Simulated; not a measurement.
## Geometry relaxation of Al7Ga8N16 (part 1 of 3)

System: Al7Ga8N16 (defect cell, 31 atoms in the cell).
Method: DFT PBE, scalar-relativistic, plane waves, PAW, spin-polarised.

The structure derives from a Materials Project entry. It belongs to a series of runs on one base structure; here: Al vacancy (site c), charge +0, atoms relaxed at the host's cell. Figures and captions count atoms from 1; the log counts them from 0 in places.

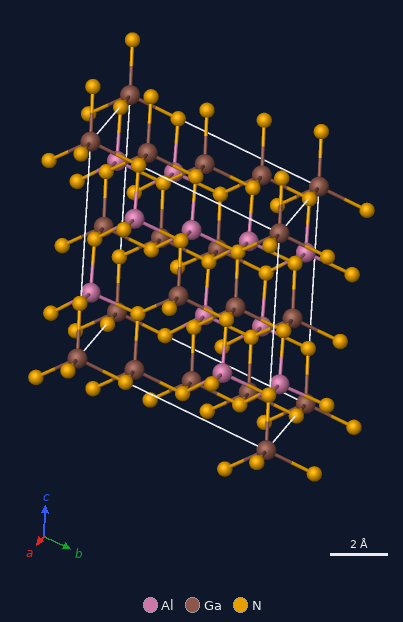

**Figure 1.** The input geometry (ball-and-stick view of the cell of the calculation, seen slightly off an axis; bonded neighbours outside the cell are drawn too). An atom can appear more than once, as a periodic image. Near neighbours in the periodic cell (some may lie outside the picture): Al has 4 N at 1.90 to 1.92 Å; Ga has 4 N at 1.92 to 2.00 Å; N has 1 Al at 1.90 to 1.92 Å and 2 Ga at 1.92 to 2.00 Å; N has 2 Al at 1.91 Å and 2 Ga at 1.97 Å.

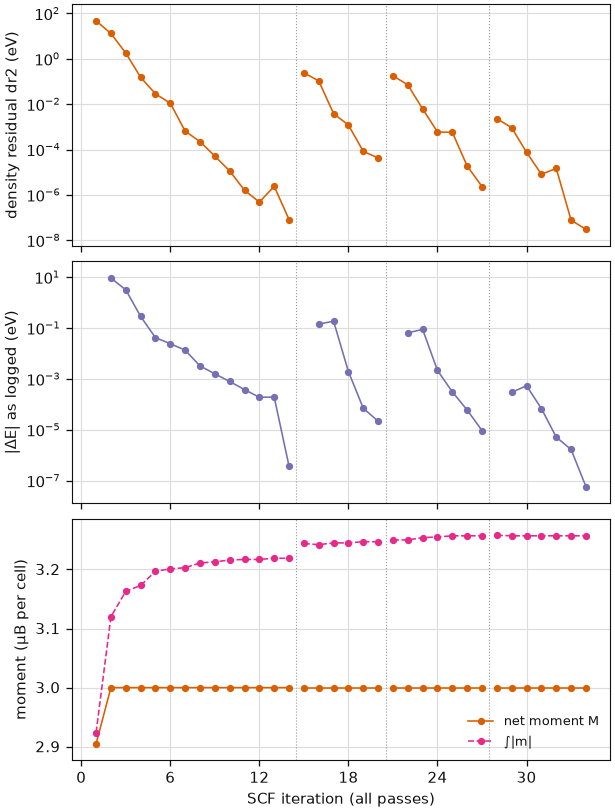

**Figure 2.** Convergence of the self-consistent field: density residual dr2, size of the energy change and magnetic moment against the SCF iteration. The dotted lines part the SCF passes of the relaxation: geometry steps, rejected trials and re-solves on a re-selected basis. The passes take 14, 6, 7 and 7 iterations. The net moment stays at 3.0 μB per cell.

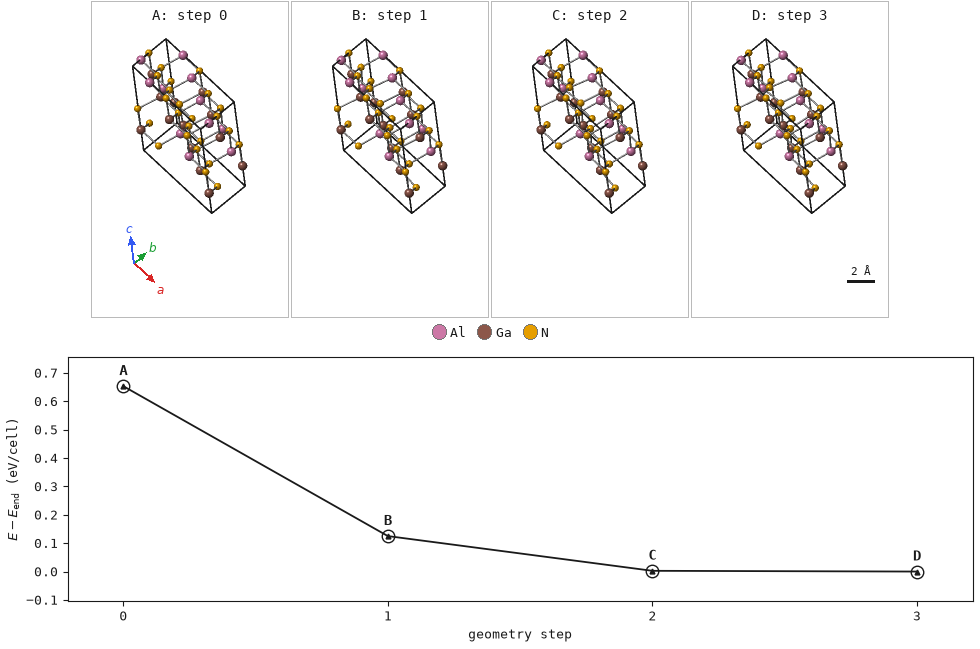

**Figure 3.** Frames of the relaxation (ball-and-stick view of the cell of the calculation (origin shifted), seen slightly off an axis) above the curves, on which the letters mark them (the first geometry is step 0 here and step 1 in the log).

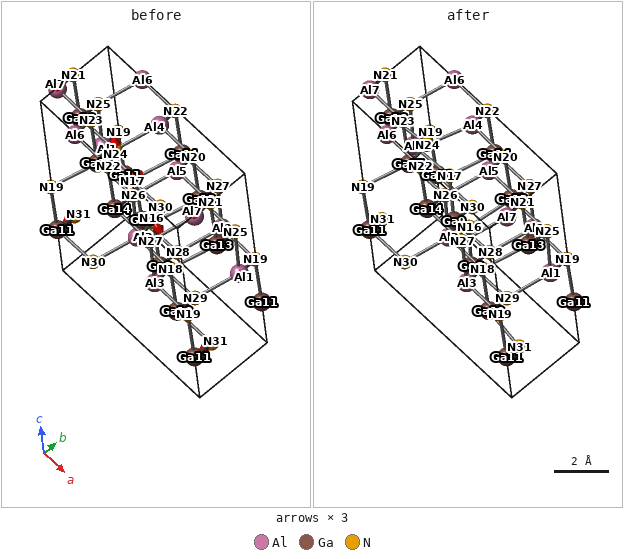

**Figure 4.** Before (left) and after (right) the relaxation, at one scale (ball-and-stick view of the cell of the calculation (origin shifted), seen slightly off an axis). The red arrows give the displacements, magnified 3 times. The atom that moves furthest is N16 (0.24 Å). By element the largest moves are N 0.24 Å, Al 0.04 Å, Ga 0.03 Å. The cell doesn't change. Distances before and after: Ga14–N17 1.996 → 1.919 Å, Al2–N16 1.918 → 1.871 Å, Ga11–N31 1.961 → 1.919 Å, Al1–N17 1.903 → 1.871 Å. Among the angles that change: Al2–N16–Ga8 107.5° → 115.9°, N17–Ga9–N30 110.5° → 102.9°, N17–Al1–N19 111.8° → 104.2°. Over 3 geometry steps the energy falls by 0.653 eV per cell of the calculation. The largest force component goes from 1.3 to 0.007 eV/Å. (Atoms are counted from 1 in the order of the input.)

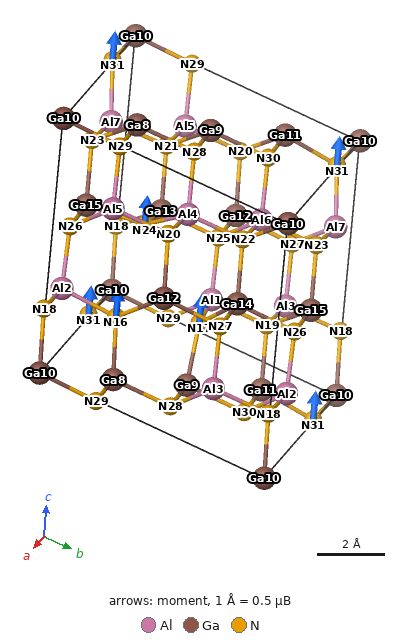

**Figure 5.** Magnetic moments of the sites as blue arrows (ball-and-stick view of the cell of the calculation, seen slightly off an axis; atoms are numbered from 1 in the order of the input); small moments hardly show. The run is collinear, so the axis drawn is arbitrary. Site moments: N16, N17, N24, N31 (0.45 μB). They are counted near the atoms and needn't add up to the moment of the cell.

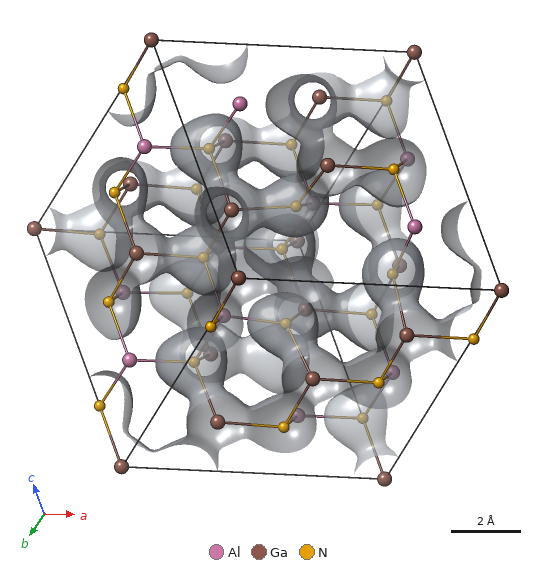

**Figure 6.** Isosurface of the valence electron density at 0.4 e/Å³ (grey), seen at an oblique angle. Sticks mark near contacts. The outline is the calculation cell. At this value the density is joined into sheets; it holds about 80 % of the electrons treated as valence (semicore included). On the grid the lowest density along these lines, outside the cores, is 0.59 e/Å³ (Al–N, 1.87 Å), 0.76 e/Å³ (Ga–N, 1.92 Å), 0.55 e/Å³ (Al–N, 1.91 Å) and 0.71 e/Å³ (Ga–N, 1.98 Å). In a PAW calculation such maps are meaningful between the atoms, not at the nuclei.

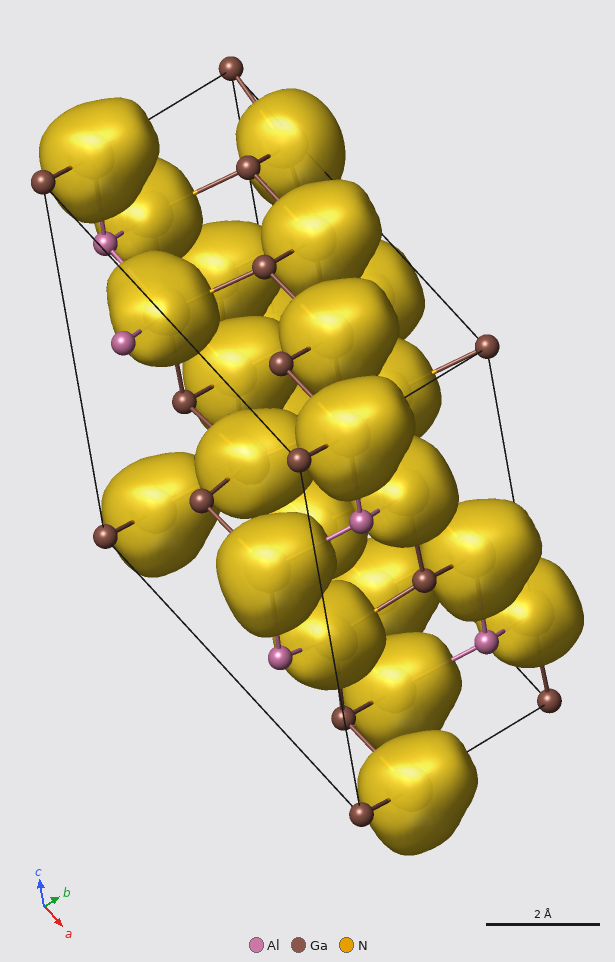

**Figure 7.** Isosurface of the electron localisation function at 0.65 (yellow), seen slightly off an axis. Only the valence region is drawn (cores and ρ < 0.01 e/Å³ removed). Sticks mark near contacts. The outline is the calculation cell. Ga–N (1.92 Å): the ELF is about 0.50 at the midpoint.

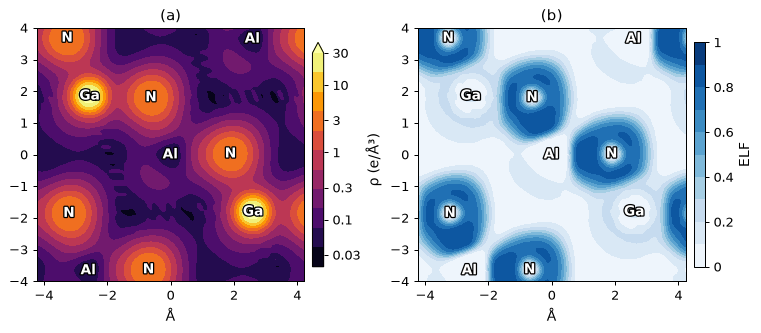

**Figure 8.** (a) valence charge density (pseudo); (b) electron localisation function on the (100) plane of the calculation cell. Al–N (1.90 Å): ρ at the midpoint is about 0.68 e/Å³; the ELF peaks at about 0.90 between the atoms (a shared but strongly polarised pair). Al–N (1.90 Å): ρ is about 0.68 e/Å³ halfway; the ELF peaks at about 0.90 between the atoms, which marks a shared but strongly polarised pair. Ga–N (1.96 Å): the density is about 0.75 e/Å³ at the midpoint; the ELF is about 0.50 at the midpoint. The density dies away to nearly zero in the voids.

The input that produced these results follows, with the program's output.

The input:
```yaml
crystal:
  lattice:
    - [0.0, -6.3365469518, 4.4631407588]
    - [0.0, 6.3365469518, 4.4631407588]
    - [-6.3365469518, 0.0, -4.4631407588]
  atoms:
    - { symbol: Al, position: [0.25, 0.5, 0.25] }
    - { symbol: Al, position: [0.75, 0.0, 0.25] }
    - { symbol: Al, position: [1.0, 0.75, 0.25] }
    - { symbol: Al, position: [0.75, 0.5, 0.75] }
    - { symbol: Al, position: [1.0, 0.25, 0.75] }
    - { symbol: Al, position: [0.5, 0.75, 0.75] }
    - { symbol: Al, position: [0.25, 0.0, 0.75] }
    - { symbol: Ga, position: [0.75, 0.25, 0.0] }
    - { symbol: Ga, position: [0.5, 0.5, 0.0] }
    - { symbol: Ga, position: [0.0, 0.0, 0.0] }
    - { symbol: Ga, position: [0.25, 0.75, 0.0] }
    - { symbol: Ga, position: [0.0, 0.5, 0.5] }
    - { symbol: Ga, position: [0.25, 0.25, 0.5] }
    - { symbol: Ga, position: [0.75, 0.75, 0.5] }
    - { symbol: Ga, position: [0.5, 0.0, 0.5] }
    - { symbol: "N", position: [0.7495776226, 0.2499618393, 0.2582515174], spin: 0.25 }
    - { symbol: "N", position: [0.4909335833, 0.4930448802, 0.2432871711], spin: 0.25 }
    - { symbol: "N", position: [0.9941374581, 0.9941374581, 0.25] }
    - { symbol: "N", position: [0.2441374581, 0.7441374581, 0.25] }
    - { symbol: "N", position: [0.9941374581, 0.4941374581, 0.75] }
    - { symbol: "N", position: [0.2441374581, 0.2441374581, 0.75] }
    - { symbol: "N", position: [0.7441374581, 0.7441374581, 0.75] }
    - { symbol: "N", position: [0.4941374581, 0.9941374581, 0.75] }
    - { symbol: "N", position: [0.5044933726, 0.2526860615, 0.501497721], spin: 0.25 }
    - { symbol: "N", position: [0.2558625419, 0.5058625419, 0.5] }
    - { symbol: "N", position: [0.7558625419, 0.0058625419, 0.5] }
    - { symbol: "N", position: [0.0058625419, 0.7558625419, 0.5] }
    - { symbol: "N", position: [0.7558625419, 0.5058625419, 1.0] }
    - { symbol: "N", position: [0.0058625419, 0.2558625419, 1.0] }
    - { symbol: "N", position: [0.5058625419, 0.7558625419, 1.0] }
    - { symbol: "N", position: [0.2505515286, 0.0026010959, 0.998118528], spin: 0.25 }
  host:
    lattice:
      - [3.1682734759, 0.0, 0.0]
      - [0.0, 3.1682734759, 0.0]
      - [0.0, 0.0, 4.4631407588]
    atoms:
      - { symbol: Al, position: [0.5, 0.5, 0.5] }
      - { symbol: Ga, position: [0.0, 0.0, 0.0] }
      - { symbol: "N", position: [0.5, 0.0, 0.7382749162] }
      - { symbol: "N", position: [0.0, 0.5, 0.2617250838] }
basis:
  ecutwfc: 420
  xc_grid: 2
kpoints:
  mp_grid: { grid: [2, 2, 2], shift: [0.5, 0.5, 0.5] }
hamiltonian:
  xc: pbe
scf:
  occupations: { method: gaussian, width: 0.01 }
output:
  forces: true
  stress: false
  eigenvalues: true
  populations: true
  charged_corrections:
    defect_position: [0.5, 0.25, 0.25]
    epsilon: [[9.6244, 0.0, 0.0], [0.0, 9.6244, 0.0], [0.0, 0.0, 9.6691]]
  write_density: true
  write_potential: true
  elf: true
  volumetric_format: npy
magnetization:
  spin_polarized: true
relax:
  adjacent_minimum: "off"
  f_tol: 0.025
  max_steps: 45
```

Command:
```bash
dft run input.yaml --threads 4 --pin off --max-ram 10240MiB --backend cpu --events-out ev --progress --plain --runs-dir out
```

Log:
```
Engine: dft, x86_64-unknown-linux-gnu
Pseudopotentials: kind: paw
Pseudopotential: Al, paw, valence charge 3, recommended cutoff 420 eV (normal), Al.paw
Pseudopotential: Ga, paw, valence charge 13, recommended cutoff 420 eV (normal), Ga.paw
Pseudopotential: N, paw, valence charge 5, recommended cutoff 420 eV (normal), N.paw
Functional definition: PBE
  parameter kappa = 0.804
  parameter beta = 0.06672455060314922
  exchange = pbe_x(kappa = kappa, mu = beta*pi^2/3)
  correlation = pbe_c(beta = beta)
Crystal: 31 atoms, lattice volume = 358.407 Å³
Basis set: ecut = 420 eV, 6979 PW (Γ), exchange–correlation on 108×108×108 points (8 copies of the dense FFT grid, shifted against one another)
Bands: 134, of which v1, the nominal top of the filled ones, is band 103 counted from 1 (102 counted from 0)
Symmetry: 1 space group operations
Space group: P1 (ITA 1), of the structure as read, at distance tolerance 7.1e-5 Å
Magnetic group: BNS 1.1 (UNI 1), of the structure as read, at distance tolerance 7.1e-5 Å
k-points: 4 of 8 (time reversal used)
Non-local potential: Al, projectors of the file, l = 0: 2, l = 1: 2, l = 2: 1
Non-local potential: Ga, projectors of the file, l = 0: 2, l = 1: 2, l = 2: 3, l = 3: 1
Non-local potential: N, projectors of the file, l = 0: 2, l = 1: 2, l = 2: 1
PAW form: soft (Blöchl's): semilocal exchange-correlation on the pseudo side does not see the compensation charge
PAW one-centre angular grid: Al, 110 points (default); XC on 64 Gauss nodes
PAW one-centre angular grid: Ga, 590 points (default); XC on 64 Gauss nodes
PAW one-centre angular grid: N, 110 points (default); XC on 64 Gauss nodes
Initial density: superposition of atomic densities (chi_scale 0.1, normalization cell, long waves kept (reshape's long-wave potential 0.10 eV rms))
Starting moments: Σ|m| = 1 μB on 4 of 31 sites
Initial wavefunctions: pseudopotential atomic-orbital guess
Functional: x = pbe(κ = 0.804, μ = 0.2195149727645171), c = pbe(β = 0.06672455060314922)
SCF iter   1: F=—  HF=-40202.500093 eV  |F-HF|=—  |Δ(HF+E_count)|=         —  Δρ=5.95e-2 (↑5.92e-2 ↓5.95e-2)  dr2=4.73e1  dr2_m=9.31e-1  M=2.905 μB ∫|m|=2.924 μB  β_m=1.00  ethr=3.10e-3  ⟨swp⟩=5.0  Hψ=3778  notcnv=0  defer=102
preconditioner: auto → Resta (q_TF=auto, 2.486 Å⁻¹)  ε∞=4.1  [insulator: Δε(μ)=0.012 eV  Ē_g=15.997 eV  σ=0.010 eV  W_gap=0.62  n_scr=86 (ndim 8)  ℏωp=28.1 eV  f_vac=0.000  D(μ)=19.27/eV (n_scr^D=176)  ε∞_Penn≈4.1]
spin=Collinear: Resta preconditioning applied to the charge; magnetization (m = ρ↑ − ρ↓) channel mixes plain (no charge-response kernel on spin).
SCF iter   2: F=—  HF=-40193.219775 eV  |F-HF|=—  |Δ(HF+E_count)|=    9.28e0  Δρ=3.14e-2 (↑3.14e-2 ↓3.13e-2)  dr2=1.31e1  dr2_m=2.68e-2  M=3.000 μB ∫|m|=3.120 μB  β_m=1.00  ethr=3.10e-3  ⟨swp⟩=2.9  Hψ=2287  notcnv=0  defer=209
SCF iter   3: F=—  HF=-40190.028546 eV  |F-HF|=—  |Δ(HF+E_count)|=    3.19e0  Δρ=1.50e-2 (↑1.50e-2 ↓1.50e-2)  dr2=1.80e0  dr2_m=2.19e-3  M=3.000 μB ∫|m|=3.163 μB  β_m=0.30  ethr=3.10e-3  ⟨swp⟩=2.0  Hψ=1678  notcnv=0  defer=209
SCF iter   4: F=—  HF=-40189.740552 eV  |F-HF|=—  |Δ(HF+E_count)|=   2.88e-1  Δρ=3.75e-3 (↑3.55e-3 ↓3.75e-3)  dr2=1.54e-1  dr2_m=1.48e-3  M=3.000 μB ∫|m|=3.173 μB  β_m=1.00  ethr=8.80e-4  ⟨swp⟩=2.8  Hψ=1706  notcnv=0  defer=209
SCF iter   5: F=—  HF=-40189.782334 eV  |F-HF|=—  |Δ(HF+E_count)|=   4.18e-2  Δρ=2.29e-3 (↑2.07e-3 ↓2.29e-3)  dr2=2.85e-2  dr2_m=3.42e-4  M=3.000 μB ∫|m|=3.197 μB  β_m=0.30  ethr=7.52e-5  ⟨swp⟩=2.5  Hψ=1413  notcnv=0  defer=209
SCF iter   6: F=—  HF=-40189.806734 eV  |F-HF|=—  |Δ(HF+E_count)|=   2.44e-2  Δρ=1.43e-3 (↑1.33e-3 ↓1.43e-3)  dr2=1.11e-2  dr2_m=2.80e-4  M=3.000 μB ∫|m|=3.201 μB  β_m=0.30  ethr=1.39e-5  ⟨swp⟩=2.5  Hψ=1423  notcnv=0  defer=209
SCF iter   7: F=—  HF=-40189.820228 eV  |F-HF|=—  |Δ(HF+E_count)|=   1.35e-2  Δρ=3.72e-4 (↑3.72e-4 ↓2.37e-4)  dr2=6.48e-4  dr2_m=1.51e-4  M=3.000 μB ∫|m|=3.203 μB  β_m=1.00  ethr=5.39e-6  ⟨swp⟩=2.0  Hψ=1547  notcnv=0  defer=209
SCF iter   8: F=—  HF=-40189.823490 eV  |F-HF|=—  |Δ(HF+E_count)|=   3.26e-3  Δρ=1.67e-4 (↑1.67e-4 ↓1.41e-4)  dr2=2.24e-4  dr2_m=2.10e-5  M=3.000 μB ∫|m|=3.211 μB  β_m=0.30  ethr=3.16e-7  ⟨swp⟩=2.0  Hψ=1589  notcnv=0  defer=209
SCF iter   9: F=—  HF=-40189.825085 eV  |F-HF|=—  |Δ(HF+E_count)|=   1.59e-3  Δρ=1.05e-4 (↑1.05e-4 ↓8.44e-5)  dr2=5.13e-5  dr2_m=1.38e-5  M=3.000 μB ∫|m|=3.213 μB  β_m=1.00  ethr=1.09e-7  ⟨swp⟩=2.0  Hψ=1655  notcnv=0  defer=209
SCF iter  10: F=—  HF=-40189.825881 eV  |F-HF|=—  |Δ(HF+E_count)|=   7.96e-4  Δρ=4.96e-5 (↑4.17e-5 ↓4.96e-5)  dr2=1.14e-5  dr2_m=2.04e-6  M=3.000 μB ∫|m|=3.216 μB  β_m=1.00  ethr=7.62e-9  ⟨swp⟩=21.1  Hψ=11404  notcnv=0
SCF iter  11: F=—  HF=-40189.826262 eV  |F-HF|=—  |Δ(HF+E_count)|=   3.81e-4  Δρ=1.88e-5 (↑1.88e-5 ↓1.35e-5)  dr2=1.60e-6  dr2_m=3.20e-7  M=3.000 μB ∫|m|=3.217 μB  β_m=0.30  ethr=5.55e-9  ⟨swp⟩=11.0  Hψ=8534  notcnv=0
Mixer restart at iter 11: flushing history
spin-set hold released at iteration 11 (site moments contracting): the magnetisation degrees of freedom join the quasi-Newton model from the next iteration; the mixer history was flushed
SCF iter  12: F=—  HF=-40189.826453 eV  |F-HF|=—  |Δ(HF+E_count)|=   1.91e-4  Δρ=1.55e-5 (↑1.55e-5 ↓1.19e-5)  dr2=4.83e-7  dr2_m=3.37e-7  M=3.000 μB ∫|m|=3.217 μB  β_m=0.65  ethr=7.80e-10  ⟨swp⟩=9.0  Hψ=7422  notcnv=0
SCF iter  13: F=—  HF=-40189.826646 eV  |F-HF|=—  |Δ(HF+E_count)|=   1.93e-4  Δρ=1.43e-5 (↑1.20e-5 ↓1.43e-5)  dr2=2.39e-6  dr2_m=1.55e-7  M=3.000 μB ∫|m|=3.219 μB  β_m=0.55  ethr=2.36e-10  ⟨swp⟩=11.5  Hψ=9107  notcnv=0
SCF iter  14: F=-40189.826645 eV  HF=-40189.826645 eV  |F-HF|=1.68e-8  |Δ(HF+E_count)|=   3.70e-7  Δρ=5.56e-6 (↑5.22e-6 ↓5.56e-6)  dr2=8.18e-8  dr2_m=7.77e-8  M=3.000 μB ∫|m|=3.219 μB  ethr=2.36e-10  ⟨swp⟩=6.0  Hψ=6315  notcnv=0
SCF 1 converged in 14 iterations: F = -40189.826645 eV  dr2 = 8.18e-8
  greatest PAW one-centre occupation: 0.996 electrons in one spin orbital (limit 2), on the Ga atom at site 11 (counted from 0), in its partial waves of l = 2
```

The PBE relaxation behind this (31 atoms in its input) took 2.5 min (wall time) on 4 threads of Intel Xeon at 2.5 GHz (Skylake/Cascade Lake), with a peak memory of 1.3 GiB. The machine was shared with other jobs. The program was a development build.
